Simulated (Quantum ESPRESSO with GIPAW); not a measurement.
# Parts of the ¹⁹F shielding in CaF₂

CaF₂ (space group Pnma, No. 62). The magnetic shielding tensors come from a GIPAW calculation (PBEsol, Quantum ESPRESSO), after the atoms had been relaxed in the given cell. The method adds up four parts: the currents of the core electrons, of the valence electrons as smooth waves, and two corrections for what these waves miss close to the nucleus, one diamagnetic and one paramagnetic.

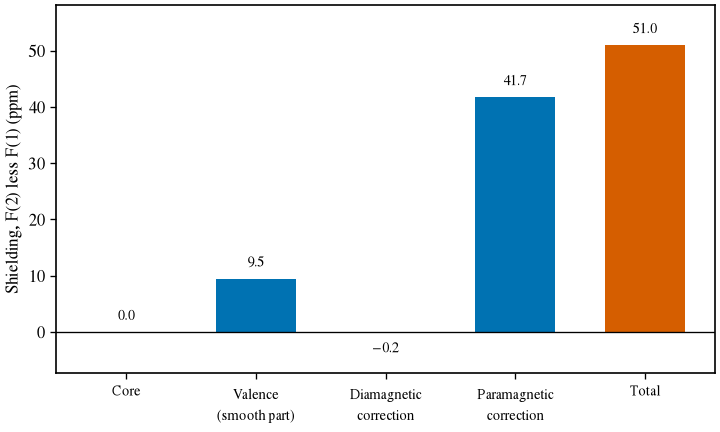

| site | neighbours | core | valence | diamagnetic corr. | paramagnetic corr. | shielding (ppm) |
| --- | --- | --- | --- | --- | --- | --- |
| F(1) | four Ca at 2.29 to 2.34 Å | 305.8 | 66.7 | 43.3 | −240.1 | 175.7 |
| F(2) | five Ca at 2.33 to 2.77 Å | 305.8 | 76.2 | 43.1 | −198.4 | 226.7 |

F(2) is shielded by 51.0 ppm more than F(1). Most of this, 41.7 ppm, comes from the paramagnetic correction. The core, though it shields strongly, is taken from the free atom and drops out of the difference. Paramagnetic currents need empty states that the field can mix in, so they answer to bonding far more than diamagnetic ones do. CaF₂ normally takes another structure (Fm3̄m).

Measured cost of this study's runs, whether or not they are used above (PBEsol, CaF2, 12 atoms, k-mesh 3×5×3, cutoff 55 Ry), all on 4 MPI ranks of Arm Neoverse V2, shared host:

| program | run | wall time |
| --- | --- | --- |
| Quantum ESPRESSO's pw.x | SCF | 95 s |
| Quantum ESPRESSO's gipaw.x | NMR shieldings | 8.1 min |

Each time is that of one step. Some steps read the files of earlier runs, which need not all be listed here.

[This study's Quantum ESPRESSO runs used a patched development version (8.0dev).]
